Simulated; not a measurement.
# SnSb: bonding charge in real space, part 2 of 2

Aim: see in SnSb how the density differs from that of free atoms, which states sit where, how expansion changes the bonding charge, how the functional moves the density, where an added electron goes and where a hole goes. The geometry is as listed and is not relaxed.

DFT PBE, scalar-relativistic, plane waves, PAW. The steps go on from the part before.

### Step 5. The cell at 120 % of its volume

Fractional coordinates and the k mesh are kept.

File input.yaml:

```yaml
crystal:
  lattice:
    - [0.0, 3.2570485145, 3.2570485145]
    - [3.2570485145, 0.0, 3.2570485145]
    - [3.2570485145, 3.2570485145, 0.0]
  atoms:
    - { symbol: Sn, position: [0.0, 0.0, 0.0] }
    - { symbol: Sb, position: [0.5, 0.5, 0.5] }
basis:
  ecutwfc: 420
  fft_grid_basis: typed
kpoints:
  mp_grid: { grid: [10, 10, 10] }
hamiltonian:
  xc: pbe
scf:
  occupations: { method: gaussian, width: 0.05 }
output:
  forces: true
  stress: true
  eigenvalues: true
  bader: true
  write_density: true
  volumetric_format: npy
  elf: true
```

The run is started by

```bash
dft run input.yaml --threads 2 --pin off --max-ram 5120MiB --backend cpu --events-out ev --progress --plain --runs-dir out
```

Log, shortened:

```text
Warning: RAYON_NUM_THREADS=2 ignored (pool sized by the plan → 2); use --threads N
[...]
Pseudopotentials: kind: paw
Pseudopotential: Sn, paw, valence charge 14, recommended cutoff 420 eV (normal), Sn.paw
Pseudopotential: Sb, paw, valence charge 15, recommended cutoff 420 eV (normal), Sb.paw
Functional definition: PBE
[...]
Crystal: 2 atoms, lattice volume = 69.104 Å³
Basis set: ecut = 420 eV, 1363 PW (Γ), exchange–correlation on 64×64×64 points (8 copies of the dense FFT grid, shifted against one another)
Bands: 19, of which v1, the nominal top of the filled ones, is band 15 counted from 1 (14 counted from 0)
Symmetry: 48 space group operations
Space group: Fm-3m (ITA 225), of the structure as read, at distance tolerance 4.1e-5 Å
k-points: 47 of 1000
[...]
SCF iter   1: F=—  HF=-12508.494812 eV  |F-HF|=—  |Δ(HF+E_count)|=         —  Δρ=1.23e-3  dr2=1.73e-3  ethr=1.77e-3  ⟨swp⟩=6.4  Hψ=4669  notcnv=0
[...]
SCF converged after 8 iterations
Free energy (F): -12508.493037 eV
[...]
E sigma→0 (E₀):  -12508.492015 eV
Entropy (-TS):   -0.002044 eV (-1.022 meV/atom)
Fermi energy:    7.523257 eV
[...]
--- Forces (eV/Å), atoms counted from 1 ---
  atom   1  Sn    -0.00000000     0.00000000    -0.00000000
  atom   2  Sb     0.00000000     0.00000000    -0.00000000
[...]
--- Stress (GPa, compression-positive) ---
       -5.352747       0.000000      -0.000000
       -0.000000      -5.352747      -0.000000
        0.000000       0.000000      -5.352747
  P = ⅓ Tr σ = -5.3527 GPa (-53.527 kbar)
--- Band table (eV; the first three rows and the last of 47) ---
  k-point 0: bands = ["-21.0964", "-21.0964", "-21.0928", "-21.0928", "-21.0928", "-13.7816", "-13.7816", "-13.7779", "-13.7779", "-13.7779", "-2.9536", "4.0493", "6.9652", "6.9652", "6.9652", "11.5615", "11.5615", "11.5615", "13.0493"]
[...]
--- Bader charges: 2 sites ---
  site symbol  charge [e]  shift [e]
     0     Sn      0.3091     0.0000
     1     Sb     -0.3091     0.0000
  estimated error of the sums over rays = 4.4e-4 e
```

It took 9.1 s on 2 threads of Intel Xeon Platinum 8259CL at 2.50GHz (Skylake/Cascade Lake), shared host; peak memory 0.44 GiB.

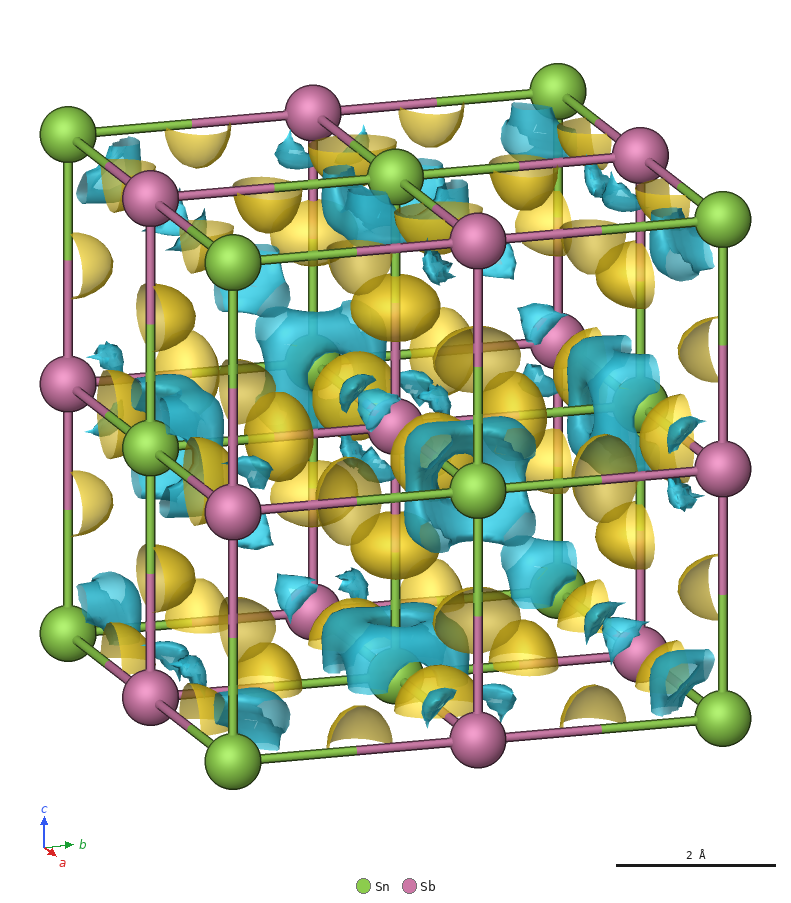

Deformation density (self-consistent density less superposed neutral spherical atoms): yellow surfaces at +0.02 and cyan ones at −0.02 e/Å³, in the conventional cell seen slightly off an axis (the regions close to the nuclei are left out).

> Describe the bonding charge.

Sb–Sn (3.26 Å): Δρ is +0.04 e/Å³ at the midpoint. Outside the cores the largest gain is 0.04 e/Å³, 1.6 Å from an Sb nucleus, and the largest loss 0.03 e/Å³, at the edge of the Sn core regions. The rearranged charge, half the integral of |Δρ|, is about 0.13 e an atom. Bader charges: Sn +0.31 and Sb −0.31 e.

### Step 6. The same cell with PBEsol

File input.yaml:

```yaml
crystal:
  lattice:
    - [0.0, 3.065, 3.065]
    - [3.065, 0.0, 3.065]
    - [3.065, 3.065, 0.0]
  atoms:
    - { symbol: Sn, position: [0.0, 0.0, 0.0] }
    - { symbol: Sb, position: [0.5, 0.5, 0.5] }
basis:
  ecutwfc: 420
  fft_grid_basis: typed
kpoints:
  mp_grid: { grid: [10, 10, 10] }
hamiltonian:
  xc: pbesol
scf:
  occupations: { method: gaussian, width: 0.05 }
output:
  forces: true
  stress: true
  eigenvalues: true
  bader: true
  write_density: true
  volumetric_format: npy
```

The run is started by

```bash
dft run input.yaml --threads 2 --pin off --max-ram 5120MiB --backend cpu --events-out ev --progress --plain --runs-dir out
```

Log, shortened:

```text
Warning: RAYON_NUM_THREADS=2 ignored (pool sized by the plan → 2); use --threads N
[...]
[... 3 set-up lines as earlier in the session ...]
Functional definition: PBEsol
[...]
Crystal: 2 atoms, lattice volume = 57.587 Å³
Basis set: ecut = 420 eV, 1139 PW (Γ), exchange–correlation on 60×60×60 points (8 copies of the dense FFT grid, shifted against one another)
Bands: 19, of which v1, the nominal top of the filled ones, is band 15 counted from 1 (14 counted from 0)
[... 2 set-up lines as earlier in the session ...]
k-points: 47 of 1000
[...]
SCF iter   1: F=—  HF=-12357.896111 eV  |F-HF|=—  |Δ(HF+E_count)|=         —  Δρ=2.54e-3  dr2=3.57e-3  ethr=1.77e-3  ⟨swp⟩=6.3  Hψ=4688  notcnv=0
[...]
SCF converged after 7 iterations
Free energy (F): -12357.892541 eV
[...]
E sigma→0 (E₀):  -12357.891430 eV
Entropy (-TS):   -0.002222 eV (-1.111 meV/atom)
Fermi energy:    9.869552 eV
[...]
--- Forces (eV/Å), atoms counted from 1 ---
  atom   1  Sn    -0.00000000    -0.00000000     0.00000000
  atom   2  Sb     0.00000000    -0.00000000    -0.00000000
[...]
--- Stress (GPa, compression-positive) ---
       -1.087945      -0.000000       0.000000
       -0.000000      -1.087945      -0.000000
        0.000000      -0.000000      -1.087945
  P = ⅓ Tr σ = -1.0879 GPa (-10.879 kbar)
--- Band table (eV; the first three rows and the last of 47) ---
  k-point 0: bands = ["-18.8162", "-18.8162", "-18.8037", "-18.8037", "-18.8037", "-11.4144", "-11.4144", "-11.4033", "-11.4033", "-11.4033", "-1.8214", "7.4759", "9.1365", "9.1365", "9.1365", "14.4749", "14.4749", "14.4749", "15.3361"]
[...]
--- Bader charges: 2 sites ---
  site symbol  charge [e]  shift [e]
     0     Sn      0.2927     0.0000
     1     Sb     -0.2927     0.0000
  estimated error of the sums over rays = 2.9e-4 e
```

Run time: 8.3 s. Hardware: 2 threads of Intel Xeon Platinum 8259CL at 2.50GHz (Skylake/Cascade Lake), shared host; peak memory 0.42 GiB.

### Step 7. Adding 0.1 electron a cell

A uniform background keeps the cell neutral, and the atoms stay fixed.

File input.yaml:

```yaml
crystal:
  lattice:
    - [0.0, 3.065, 3.065]
    - [3.065, 0.0, 3.065]
    - [3.065, 3.065, 0.0]
  atoms:
    - { symbol: Sn, position: [0.0, 0.0, 0.0] }
    - { symbol: Sb, position: [0.5, 0.5, 0.5] }
total_charge: -0.1
basis:
  ecutwfc: 420
  fft_grid_basis: typed
kpoints:
  mp_grid: { grid: [10, 10, 10] }
hamiltonian:
  xc: pbe
scf:
  occupations: { method: gaussian, width: 0.05 }
output:
  forces: true
  stress: true
  eigenvalues: true
  bader: true
  write_density: true
  volumetric_format: npy
```

The run is started by

```bash
dft run input.yaml --threads 2 --pin off --max-ram 5120MiB --backend cpu --events-out ev --progress --plain --runs-dir out
```

Log, shortened:

```text
Warning: RAYON_NUM_THREADS=2 ignored (pool sized by the plan → 2); use --threads N
[...]
[... 4 set-up lines as earlier in the session ...]
[...]
Crystal: 2 atoms, lattice volume = 57.587 Å³
Basis set: ecut = 420 eV, 1139 PW (Γ), exchange–correlation on 60×60×60 points (8 copies of the dense FFT grid, shifted against one another)
Bands: 19, of which v1, the nominal top of the filled ones, is band 15 counted from 1 (14 counted from 0)
[... 2 set-up lines as earlier in the session ...]
k-points: 47 of 1000
[...]
SCF iter   1: F=—  HF=-12507.690167 eV  |F-HF|=—  |Δ(HF+E_count)|=         —  Δρ=8.06e-3  dr2=3.75e-2  ethr=1.77e-3  ⟨swp⟩=6.3  Hψ=4677  notcnv=0
[...]
SCF converged after 7 iterations
Free energy (F): -12507.666379 eV
[...]
E sigma→0 (E₀):  -12507.665813 eV
Entropy (-TS):   -0.001132 eV (-0.566 meV/atom)
Fermi energy:    10.094395 eV
[...]
--- Forces (eV/Å), atoms counted from 1 ---
  atom   1  Sn    -0.00000000    -0.00000000     0.00000000
  atom   2  Sb     0.00000000    -0.00000000    -0.00000000
[...]
--- Stress (GPa, compression-positive) ---
        1.565446       0.000000       0.000000
       -0.000000       1.565446      -0.000000
        0.000000       0.000000       1.565446
  P = ⅓ Tr σ = 1.5654 GPa (15.654 kbar)
--- Band table (eV; the first three rows and the last of 47) ---
  k-point 0: bands = ["-18.7010", "-18.7010", "-18.6900", "-18.6900", "-18.6900", "-11.3522", "-11.3522", "-11.3438", "-11.3438", "-11.3438", "-1.6598", "7.6755", "9.2755", "9.2755", "9.2755", "14.6285", "14.6285", "14.6285", "15.4723"]
[...]
--- Bader charges: 2 sites ---
  site symbol  charge [e]  shift [e]
     0     Sn      0.2738     0.0000
     1     Sb     -0.3738     0.0000
  estimated error of the sums over rays = 3.0e-4 e
```

Wall time 8.6 s (2 threads of Intel Xeon Platinum 8259CL at 2.50GHz (Skylake/Cascade Lake), shared host); peak memory 0.43 GiB.

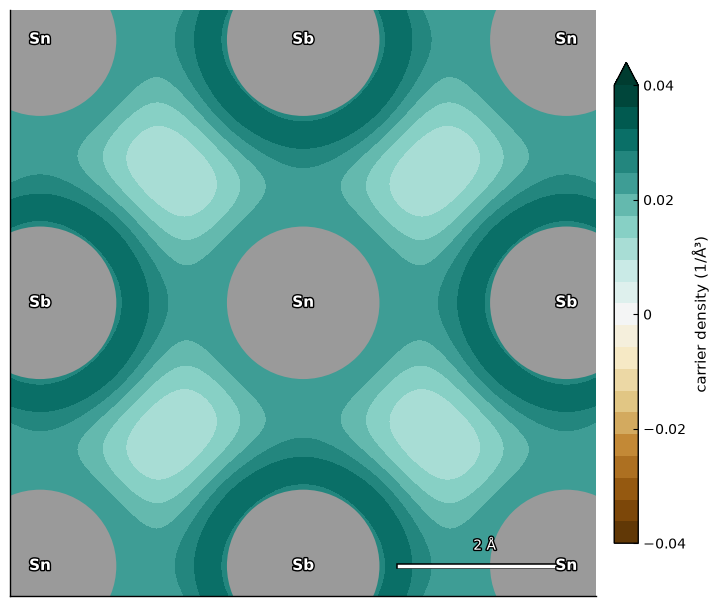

Where the extra electron sits when 0.1 electron is added to the 2-atom cell (uniform compensating background, atoms fixed); the change of density for each carrier, counted positive where the carrier is: a map on the (100) plane of the conventional cell, with grey discs over the atomic cores.

> On which atoms does the carrier sit?

- In space (atomic cells sized by Bader volumes, not orbital character) the change of density that the added electron brings, screening included, divides as Sb about 60 % and Sn about 40 %; this need not match the band edge's orbital character.
- Outside the cores it is densest 1.0 Å from an Sb nucleus.
- There is almost no counter-flow of charge.

### Step 8. Removing 0.1 electron a cell

A uniform background keeps the cell neutral, and the atoms stay fixed.

File input.yaml:

```yaml
crystal:
  lattice:
    - [0.0, 3.065, 3.065]
    - [3.065, 0.0, 3.065]
    - [3.065, 3.065, 0.0]
  atoms:
    - { symbol: Sn, position: [0.0, 0.0, 0.0] }
    - { symbol: Sb, position: [0.5, 0.5, 0.5] }
total_charge: 0.1
basis:
  ecutwfc: 420
  fft_grid_basis: typed
kpoints:
  mp_grid: { grid: [10, 10, 10] }
hamiltonian:
  xc: pbe
scf:
  occupations: { method: gaussian, width: 0.05 }
output:
  forces: true
  stress: true
  eigenvalues: true
  bader: true
  write_density: true
  volumetric_format: npy
```

The run is started by

```bash
dft run input.yaml --threads 2 --pin off --max-ram 5120MiB --backend cpu --events-out ev --progress --plain --runs-dir out
```

Log, shortened:

```text
Warning: RAYON_NUM_THREADS=2 ignored (pool sized by the plan → 2); use --threads N
[...]
[... 4 set-up lines as earlier in the session ...]
[...]
Crystal: 2 atoms, lattice volume = 57.587 Å³
Basis set: ecut = 420 eV, 1139 PW (Γ), exchange–correlation on 60×60×60 points (8 copies of the dense FFT grid, shifted against one another)
Bands: 19, of which v1, the nominal top of the filled ones, is band 14 counted from 1 (13 counted from 0)
[... 2 set-up lines as earlier in the session ...]
k-points: 47 of 1000
[...]
SCF iter   1: F=—  HF=-12509.694341 eV  |F-HF|=—  |Δ(HF+E_count)|=         —  Δρ=8.68e-3  dr2=3.61e-2  ethr=1.77e-3  ⟨swp⟩=6.3  Hψ=4684  notcnv=0
[...]
SCF converged after 7 iterations
Free energy (F): -12509.674503 eV
[...]
E sigma→0 (E₀):  -12509.672687 eV
Entropy (-TS):   -0.003633 eV (-1.817 meV/atom)
Fermi energy:    10.009296 eV
[...]
--- Forces (eV/Å), atoms counted from 1 ---
  atom   1  Sn    -0.00000000    -0.00000000     0.00000000
  atom   2  Sb     0.00000000    -0.00000000     0.00000000
[...]
--- Stress (GPa, compression-positive) ---
        1.763954      -0.000000       0.000000
       -0.000000       1.763954       0.000000
       -0.000000      -0.000000       1.763954
  P = ⅓ Tr σ = 1.7640 GPa (17.640 kbar)
--- Band table (eV; the first three rows and the last of 47) ---
  k-point 0: bands = ["-18.7501", "-18.7501", "-18.7382", "-18.7382", "-18.7382", "-11.3621", "-11.3621", "-11.3517", "-11.3517", "-11.3517", "-1.6307", "7.6763", "9.3020", "9.3020", "9.3020", "14.6706", "14.6706", "14.6706", "15.5470"]
[...]
--- Bader charges: 2 sites ---
  site symbol  charge [e]  shift [e]
     0     Sn      0.3563     0.0000
     1     Sb     -0.2563     0.0000
  estimated error of the sums over rays = 2.9e-4 e
```

It took 8.4 s on 2 threads of Intel Xeon Platinum 8259CL at 2.50GHz (Skylake/Cascade Lake), shared host; peak memory 0.43 GiB.

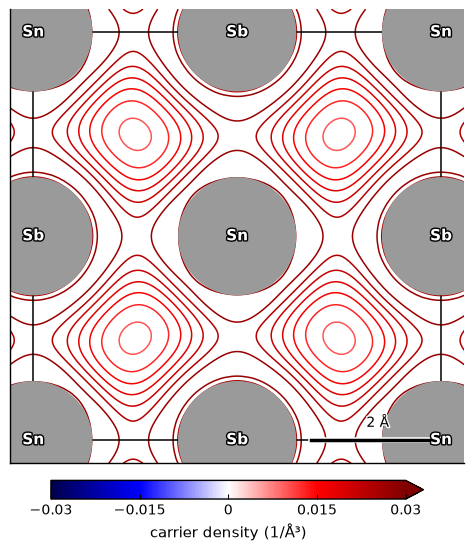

Where the hole sits when 0.1 electron is taken from the 2-atom cell (uniform compensating background, atoms fixed); the change of density for each carrier, counted positive where the carrier is: a map on the (010) plane of the conventional cell, with grey discs over the atomic cores.

> Describe the change of density.

- In space (atomic cells sized by Bader volumes, not orbital character) the change of density that the hole brings, screening included, divides as Sb about 55 % and Sn about 45 %; this need not match the band edge's orbital character.
- Outside the cores it is densest at the edge of the Sn core regions.
- There is almost no counter-flow of charge.

### Step 9. Results

This closing draws on all 2 parts.

```
                     quantity                                                   value
              gap on the mesh                                            none (metal)
                     pressure                                                 1.7 GPa
                Bader charges                                    Sn +0.31, Sb -0.31 e
the states at the Fermi level             Sb 5p (55 %), Sn 5p (30 %) and Sn 5s (10 %)
              at 120 % volume  -5.4 GPa, gap none (metal), Bader Sn +0.31, Sb -0.31 e
                  with PBEsol         gap none (metal), -1.1 GPa, 8.3 s against 8.2 s
```

What this shows: Sb–Sn (3.06 Å): Δρ is +0.05 e/Å³ at the midpoint. Outside the cores the largest gain is 0.05 e/Å³, 1.5 Å from a Sn nucleus, and the largest loss 0.03 e/Å³, at the edge of the Sn core regions. Sb–Sn goes from 3.06 to 3.26 Å with the volume, and the deformation density at its midpoint from +0.05 to +0.04 e/Å³. In space (atomic cells sized by Bader volumes, not orbital character) the change of density that the added electron brings, screening included, divides as Sb about 60 % and Sn about 40 %; this need not match the band edge's orbital character. In space (atomic cells sized by Bader volumes, not orbital character) the change of density that the hole brings, screening included, divides as Sb about 55 % and Sn about 45 %; this need not match the band edge's orbital character. The runs treat Sb without spin-orbit coupling.
